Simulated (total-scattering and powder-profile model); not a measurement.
# Thermal motion in the pair distribution function of FeS₂

FeS₂ (space group P1, No. 1), a = 5.417 Å, b = 5.417 Å, c = 5.417 Å, α = 90.0°, β = 90.0° and γ = 90.0°. G(r) was computed for X-rays from the same positions with three strengths of thermal motion, and cut at Q = 20 Å⁻¹.

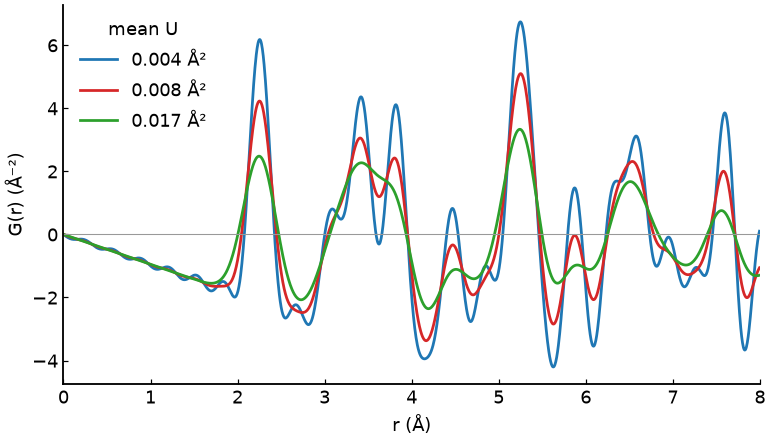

The highest peak shown, at 5.25 Å, sinks from 6.7 to 3.3 Å⁻² as the mean square displacement of the atoms (along one direction) goes from 0.004 to 0.017 Å². A pair's distance spreads by the displacements of both atoms, so its peak has the variance Uᵢ + Uⱼ; the number of pairs, and with it the area, stays. In this model the atoms move independently. Real neighbours move partly together, which keeps the first peaks sharper.
